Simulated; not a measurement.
# MgS: a line through a two-coordinate scan, part 2 of 2

Aim: follow the energy of MgS (F-43m, No. 216; 4 atoms in the cell) along one coordinate, equal normal strain along x, y and z, with the other held at amplitude of mode 12 (330 cm⁻¹) = −0.035 Å.

DFT PBE, scalar-relativistic, plane waves, PAW.

### 9 Variant: symmetry.detect false, ecutwfc 400 eV, basis.precision f64, eigensolver.kind davidson

File input.yaml:

```yaml
crystal:
  lattice:
    - [0.0, -2.9198052839, -2.9198052839]
    - [-2.9198052839, 0.0, -2.9198052839]
    - [2.9198052839, 2.9198052839, -5.8396105679]
  atoms:
    - { symbol: Mg, position: [0.0017733441, 0.0017733441, -0.005320331] }
    - { symbol: Mg, position: [0.4982266559, 0.4982266559, 0.505320331] }
    - { symbol: S, position: [0.3757699426, 0.3757699426, 0.872690419] }
    - { symbol: S, position: [0.8742300574, 0.8742300574, 0.377309581] }
  symmetry: { detect: false }
basis:
  ecutwfc: "400 eV"
  precision: f64
kpoints:
  mp_grid: { grid: [9, 9, 8] }
hamiltonian:
  xc: pbe
  pseudopotentials: { kind: paw }
scf:
  occupations: { method: gaussian, width: 0.05 }
  eigensolver: { kind: davidson }
output:
  forces: true
  eigenvalues: true
  stress: true
```

The run is started by

```bash
$ dft run input.yaml --threads 1 --pin off --max-ram 2048MiB --backend cpu --events-out ev --progress --plain --runs-dir out
```

The log of the run:

```text
Warning: basis.ecutwfc = 400 eV is below the records' recommended 420 eV, and the density's cutoff is lower with it unless basis.ecutrho_ratio is high enough to keep the records' density cutoff: compare with a run at a higher cutoff
Warning: RAYON_NUM_THREADS=1 ignored (pool sized by the plan → 1); use --threads N
Engine: dft, aarch64-unknown-linux-gnu
Pseudopotentials: kind: paw
Pseudopotential: Mg, paw, valence charge 10, recommended cutoff 420 eV (normal), Mg.paw
Pseudopotential: S, paw, valence charge 6, recommended cutoff 420 eV (normal), S.paw
Functional definition: PBE
  parameter kappa = 0.804
  parameter beta = 0.06672455060314922
  exchange = pbe_x(kappa = kappa, mu = beta*pi^2/3)
  correlation = pbe_c(beta = beta)
Crystal: 4 atoms, lattice volume = 99.568 Å³
Basis set: ecut = 400 eV, 1779 PW (Γ), exchange–correlation on 54×54×96 points (8 copies of the dense FFT grid, shifted against one another)
Bands: 20, of which v1, the nominal top of the filled ones, is band 16 counted from 1 (15 counted from 0)
Symmetry: 1 space group operations
k-points: 325 of 648 (time reversal used)
Non-local potential: Mg, projectors of the file, l = 0: 3, l = 1: 2, l = 2: 1
Non-local potential: S, projectors of the file, l = 0: 2, l = 1: 2, l = 2: 2
PAW form: soft (Blöchl's): semilocal exchange-correlation on the pseudo side does not see the compensation charge
PAW one-centre angular grid: Mg, 110 points (default); XC on 64 Gauss nodes
PAW one-centre angular grid: S, 110 points (default); XC on 64 Gauss nodes
Initial density: superposition of atomic densities (neutral atoms: chi_scale 0, normalization atom), corrected by the library's trained network
Initial wavefunctions: pseudopotential atomic-orbital guess
Functional: x = pbe(κ = 0.804, μ = 0.2195149727645171), c = pbe(β = 0.06672455060314922)
SCF iter   1: F=—  HF=-5657.345798 eV  |F-HF|=—  |Δ(HF+E_count)|=         —  Δρ=4.27e-4  dr2=2.60e-4  ethr=1.77e-3  ⟨swp⟩=12.4  Hψ=33258  notcnv=1
preconditioner: auto → Resta (q_TF=auto, 2.258 Å⁻¹)  ε∞=3.5  [insulator: Δε(μ)=2.960 eV  Ē_g=9.414 eV  σ=0.050 eV  W_gap=1.00  n_scr=22 (ndim 8)  ℏωp=14.9 eV  f_vac=0.035  D(μ)=0.00/eV (n_scr^D=0)  ε∞_Penn≈3.5]
SCF iter   2: F=—  HF=-5657.346037 eV  |F-HF|=—  |Δ(HF+E_count)|=   2.39e-4  Δρ=2.16e-4  dr2=4.27e-5  ethr=8.12e-7  ⟨swp⟩=4.3  Hψ=21006  notcnv=0  defer=32
iter 3 solved again at ethr=1.03e-8 eV; its pass at ethr=1.33e-7 eV (dr2=3.31e-6 eV) is discarded
SCF iter   3: F=—  HF=-5657.346176 eV  |F-HF|=—  |Δ(HF+E_count)|=   1.38e-4  Δρ=6.51e-5  dr2=3.22e-6  ethr=1.03e-8  ⟨swp⟩=3.0  Hψ=25988  notcnv=0
automatic band count: iteration 3 solves 19 bands in place of 20: the levels show a gap, and the empty bands left out lie too high to hold charge; the band table lists the bands solved (type scf.n_extra_bands for more)
iter 4 did not close the SCF: its close was put off for the readings that it lacked (scf_convergence_deferred on its scf_iter line)
SCF iter   4: F=-5657.346189 eV  HF=-5657.346189 eV  |F-HF|=3.20e-7  |Δ(HF+E_count)|=   1.34e-5  Δρ=8.97e-6  dr2=9.09e-8  ethr=1.01e-8  ⟨swp⟩=3.0  Hψ=13975  notcnv=0
iter 5 did not close the SCF: its close was put off for the readings that it lacked (scf_convergence_deferred on its scf_iter line)
SCF iter   5: F=-5657.346190 eV  HF=-5657.346190 eV  |F-HF|=2.24e-8  |Δ(HF+E_count)|=   3.76e-7  Δρ=2.98e-6  dr2=1.24e-8  ethr=2.84e-10  ⟨swp⟩=4.0  Hψ=17565  notcnv=0
SCF iter   6: F=-5657.346190 eV  HF=-5657.346190 eV  |F-HF|=4.15e-10  |Δ(HF+E_count)|=   2.72e-8  Δρ=1.37e-6  dr2=1.60e-9  ethr=3.88e-11  ⟨swp⟩=3.1  Hψ=16312  notcnv=0
SCF 1 converged in 6 iterations: F = -5657.346190 eV  dr2 = 1.60e-9
  Residual-converged pass: ⟨swp⟩=2.0  Hψ=9679  notcnv=0  max |occ|·‖R‖ = 6.4e-6 eV (tolerance 6.7e-6 eV)  dr2=1.61e-9  dr2_onsite=1.17e-9  max |Δocc| = 0.0e0
SCF converged after 6 iterations
Free energy (F): -5657.346190 eV
Harris-Foulkes:  -5657.346190 eV  (|F-HF|=4.15e-10)
Internal energy: -5657.346190 eV  (E = F + TS)
E sigma→0 (E₀):  -5657.346190 eV
Fermi energy:    3.933662 eV
--- Per-component energies (eV) ---
  E_band       = -765.776506
  E_kinetic    = 364.388715
  E_local      = -3852.261141  (includes V_loc(G=0)·N_el)
  E_nonlocal   = 246.920614
  E_hartree    = 1396.097348
  E_xc         = -252.425662
  E_vxc        = -249.839303  (∫ρ·V_xc dr)
  E_paw        = -1786.043831  (= ΣΔE_a)
  E_vpaw       = -67.181419  (= ΣTr[D̂ρ^β])
  E_aug_tail   = 0.000006  (compensation charges beyond the density's cutoff)
  E_ewald      = -1774.022238
  E_smearing   = -0.000000  (= −TS)
  E_closure    = 0.000000  (closes the sum)
  Σ components = -5657.346190   (vs F -5657.346190, Δ=0.00e0)
--- Forces (eV/Å), atoms counted from 1 ---
  atom   1  Mg     0.15204906     0.15204907    -0.15205573
  atom   2  Mg    -0.17814015    -0.17814033     0.17814601
  atom   3  S      0.09698005     0.09698001    -0.09697314
  atom   4  S     -0.07088905    -0.07088903     0.07088331
  max |Σ_I F_I| component: 4.46e-7 eV/Å
--- Stress (GPa, compression-positive) ---
       -3.461813       0.041234      -0.041234
        0.041234      -3.461814      -0.041234
       -0.041234      -0.041234      -3.461812
  P = ⅓ Tr σ = -3.4618 GPa (-34.618 kbar)
--- Band table (eV; the first three rows and the last of 325) ---
  k-point 0: bands = ["-71.7716", "-71.5676", "-38.5272", "-38.5249", "-38.5249", "-38.3220", "-38.3220", "-38.3216", "-8.6123", "-7.9985", "-0.4272", "2.0517", "2.0517", "2.4046", "2.4510", "2.4510", "5.4157", "7.1875", "9.8514"]
  k-point 1: bands = ["-71.7716", "-71.5676", "-38.5272", "-38.5249", "-38.5249", "-38.3220", "-38.3220", "-38.3216", "-8.5957", "-8.0205", "-0.3488", "2.0588", "2.0588", "2.2184", "2.4414", "2.4414", "5.6065", "7.1934", "9.8900"]
  k-point 2: bands = ["-71.7716", "-71.5676", "-38.5272", "-38.5249", "-38.5249", "-38.3220", "-38.3220", "-38.3216", "-8.5498", "-8.0796", "-0.1212", "1.7753", "2.0775", "2.0775", "2.4167", "2.4167", "6.0508", "7.1955", "9.8508"]
  k-point 324: bands = ["-71.7716", "-71.5676", "-38.5271", "-38.5261", "-38.5253", "-38.3232", "-38.3224", "-38.3215", "-8.0619", "-7.8001", "-0.0904", "0.1498", "1.0811", "1.2077", "1.6029", "1.8219", "7.5769", "8.0588", "8.8371"]
```

It took 2.4 min on 1 thread of Arm Neoverse N1, shared host; peak memory 0.55 GiB.

```
    run     ending  energy change  pressure (GPa)  gap (eV)  force (eV/Å)  cycles     time
 step 8  converged              0            -3.5      2.96          0.31       6     72 s
variant  converged  +0.2 meV/atom            -3.5      2.96          0.31       6  2.4 min
```

Changing the use of symmetry, cutoff, arithmetic precision and solver leaves the energy as it was (+0.2 meV/atom). Cost: 2.4 min against 72 s.

### 10 The line in numbers

The summary covers parts 1 to 2.

| equal normal strain along x, y and z (%) | step | energy (meV) | slope (meV per %) | pressure (GPa) | band gap on the k-mesh (eV) | largest force on an atom (eV/Å) |
| --- | --- | --- | --- | --- | --- | --- |
| −2.50 | 3 | 115 | −82 | 5.0 | 3.70 | 0.438 |
| −1.25 | 4 | 40 | −39 | 2.3 | 3.51 | 0.402 |
| 0.00 | 5 | 15 | −1 | 0.1 | 3.32 | 0.368 |
| 1.25 | 7 | 35 | 33 | −1.8 | 3.14 | 0.337 |
| 2.50 | 8 | 95 | 63 | −3.5 | 2.96 | 0.309 |

Energies count from the relaxed high-symmetry cell. Slopes come from the forces (and the stress, where the cell changes), not from differences of energies.

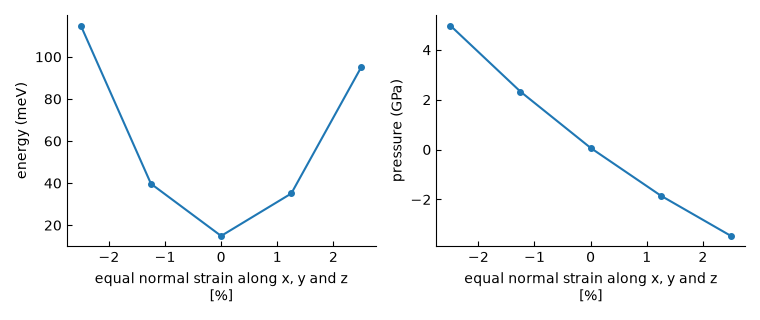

Energy and pressure along the line.

```
                                                                                                                    run        outcome
                                                          step 6, run with preconditioner local_kerker (against step 5)   0.0 meV/atom
step 9, run with symmetry.detect false, ecutwfc 400 eV, basis.precision f64, eigensolver.kind davidson (against step 8)  +0.2 meV/atom
```

What this shows: The lowest point of the line is at 0.00 %, 15 meV from the zero. Energies and slopes round the minimum, fitted together, put the minimum at 0.038 %, with a curvature of about 29 meV per %². The highest point computed, at −2.50 %, lies 100 meV above the lowest. This is one cut through a surface in two coordinates; the map's lowest point lies off it.

These are semilocal Kohn-Sham gaps, which aren't the measured quantity. Such gaps usually fall short of the measured ones.
